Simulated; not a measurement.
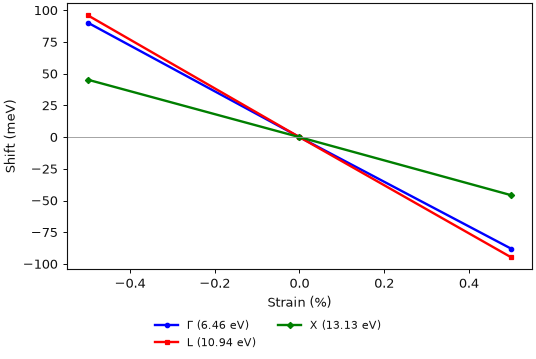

Shifts of the lowest conduction level at the points named, against the centre of the valence top at Γ (unstrained energies in the legend).

System: rocksalt NaF, space group Fm-3m, 2 atoms in the primitive cell, in a cell relaxed beforehand; cubic a = 4.504 Å. Here all lengths are changed by ±0.5 %, and the atoms are carried along without relaxing. LDA, built-in PAW set, no spin polarisation, no spin-orbit coupling, 10×10×10 k mesh, 420 eV cutoff, fixed occupations.

How fast does each conduction level move?

For each 1 % of strain: −178 meV at Γ, −191 meV at L and −91 meV at X. Over dlnV = 3 % that gives deformation potentials of −5.9 eV at Γ, −6.4 eV at L and −3.0 eV at X, against the valence top.

The PAW data sets were made with another functional. LDA, GGA and most meta-GGA functionals understate gaps.

Run times: 3 timed runs behind this (inputs of 2 atoms) took 1 s of wall time each, on one thread of Arm Neoverse V2. The hosts were shared, and the program was a development build.
